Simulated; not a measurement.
# Charge states of Zn_i in ZnO

A Zn interstitial, placed in a void with 6 neighbours (Zn_i) in ZnO (P6₃mc), in a supercell of 72 atoms. The energies are r²SCAN results of an electronic-structure code. Zero on the horizontal axis is the valence edge.

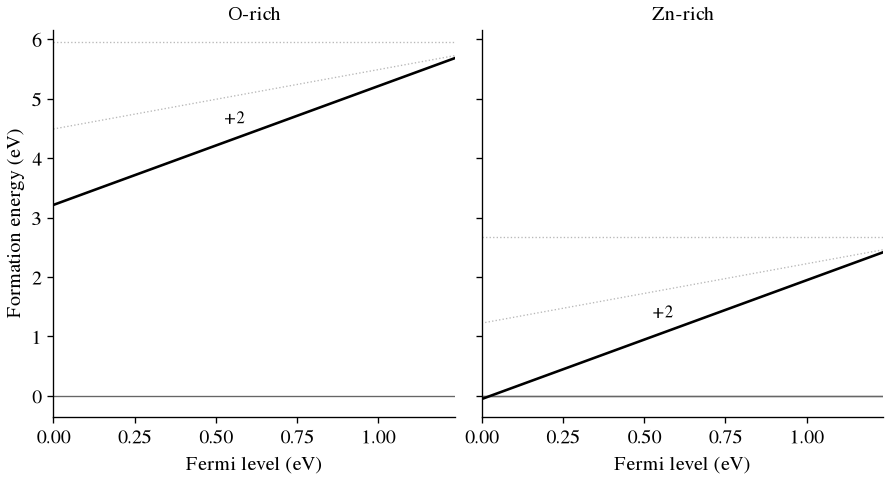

Of the charge states that were run, from +2 to −1, +2 is the lowest for every Fermi level in the gap, so no transition level lies there. Going from O-rich to Zn-rich conditions lowers all formation energies by 3.27 eV and leaves the transition levels where they are. Dotted lines continue the other charge states. Under Zn-rich conditions the energy falls below zero for some positions of the Fermi level, where the crystal would take up the defect by itself. Each limit is set by that element alone; where another compound of these elements is stable, the true range is narrower. Charge states from +2 to −1 were run. In charge state −1 carriers would sit in a band of the host, so it is left out. Only this site was run; in some charge states another one may be lower. The corrections for finite cell size reach 1.23 eV. The gap is 1.23 eV in r²SCAN, as a rule still less than the measured one.

Values given without a source come from calculations.

Measured cost of this study's runs, whether or not they are used above, on shared hosts:

| run | level | formula | atoms | charge | k-mesh | cutoff | hardware | runs | wall time |
| --- | --- | --- | --- | --- | --- | --- | --- | --- | --- |
| cell relaxation | r2SCAN | ZnO | 4 | 0 | 10×10×6 | 500 eV | 1 × NVIDIA GB200 (shared by up to 2 runs) with 32 threads of Arm Neoverse V2 | 1 | 2.2 s |
| relaxation of atoms | r2SCAN | ZnO | 72 | 0 | 1×1×1 | 500 eV | 1 × NVIDIA GB200 (shared by up to 2 runs) with 32 threads of Arm Neoverse V2 | 2 | 2.4 to 5.3 s each |
| SCF | r2SCAN | ZnO | 4 | 0 | 10×10×6 | 500 eV | 1 × NVIDIA GB200 (shared by up to 2 runs) with 32 threads of Arm Neoverse V2 | 1 | 1.1 s |
| SCF | r2SCAN | ZnO | 72 | 0 | 1×1×1 | 500 eV | 1 × NVIDIA GB200 (shared by up to 2 runs) with 32 threads of Arm Neoverse V2 | 2 | 1.5 to 1.9 s each |
| relaxation of atoms | r2SCAN, spin-polarised | Zn37O36 | 73 | -1 to +1 | 1×1×1 | 500 eV | 1 × NVIDIA GB200 (shared by up to 2 runs) with 32 threads of Arm Neoverse V2 | 2 | 11 to 17 s each |
| relaxation of atoms | r2SCAN | Zn37O36 | 73 | 0 to +2 | 1×1×1 | 500 eV | 1 × NVIDIA GB200 (shared by up to 2 runs) with 32 threads of Arm Neoverse V2 | 2 | 8.5 to 9.8 s each |
| relaxation of atoms | r2SCAN | ZnO | 4 | 0 | 3×3×2 | 500 eV | 1 × NVIDIA GB200 (shared by up to 2 runs) with 32 threads of Arm Neoverse V2 | 1 | 1.9 s |
| SCF and fields at the nuclei, from a saved state | r2SCAN, spin-polarised | Zn37O36 | 73 | -1 to +1 | 2×2×2 | 500 eV | 1 × NVIDIA GB200 (shared by up to 2 runs) with 32 threads of Arm Neoverse V2 | 2 | 9.1 to 9.6 s each |
| SCF, from a saved state | r2SCAN | Zn37O36 | 73 | 0 to +2 | 2×2×2 | 500 eV | 1 × NVIDIA GB200 (shared by up to 2 runs) with 32 threads of Arm Neoverse V2 | 2 | 3.3 s each |
| SCF and bands | r2SCAN | ZnO | 4 | 0 | 6×6×4 | 500 eV | 1 × NVIDIA GB200 (shared by up to 2 runs) with 32 threads of Arm Neoverse V2 | 1 | 1.9 s |
| place-levels (post-processing) | r2SCAN | Zn37O36 | 73 | 0 | – | – | 32 threads of Arm Neoverse V2 | 1 | 0.26 s |

Each time is that of one step. Some steps read the files of earlier runs, which need not all be listed here.
